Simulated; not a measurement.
# How the atoms sit in Al₂ZnTe₄

Al₂ZnTe₄ in the tetragonal space group I4̄, a = 5.896 Å and c = 11.675 Å. Cell and atoms were relaxed with LDA.

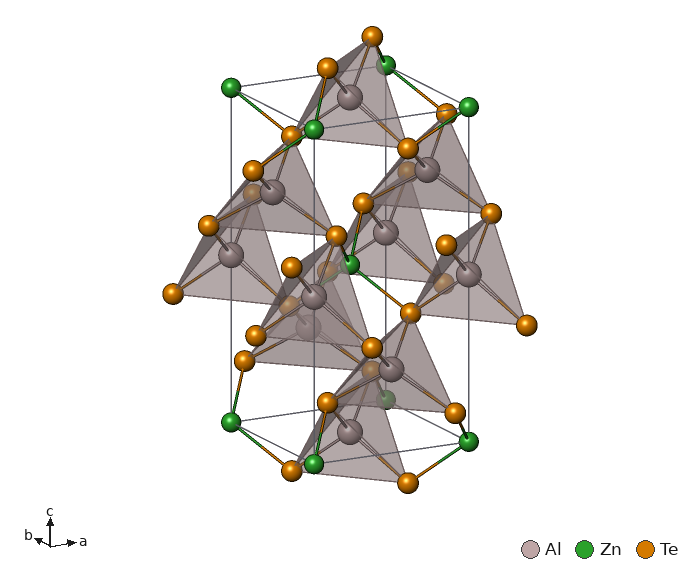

The Al atoms sit inside the shaded polyhedra. Thin lines mark the conventional cell. Atoms beyond the cell are drawn where they complete the neighbours of those inside.

Around each Al lie four Te, at the corners of a distorted tetrahedron, 2.61–2.62 Å away. Each Zn has four Te neighbours, 2.61 Å away, at the corners of a tetrahedron. The AlTe₄ tetrahedra share corners with one another. No two ZnTe₄ tetrahedra have an atom in common. Each Te is bound to two Al and one Zn. Taken together, the bonds run through the whole crystal in three dimensions.

With 2 formula units in a cell of 405.9 Å³ the density is 5.15 g/cm³. Whether Al₂ZnTe₄ takes this structure at room conditions isn't tested here.

Cost of the run (cell relaxation, LDA, Al2ZnTe4, 7 atoms, k-mesh 6×6×6, cutoff 420 eV): 3 min of wall time on 1 thread of Intel Xeon Platinum 8488C (Sapphire Rapids), shared host.
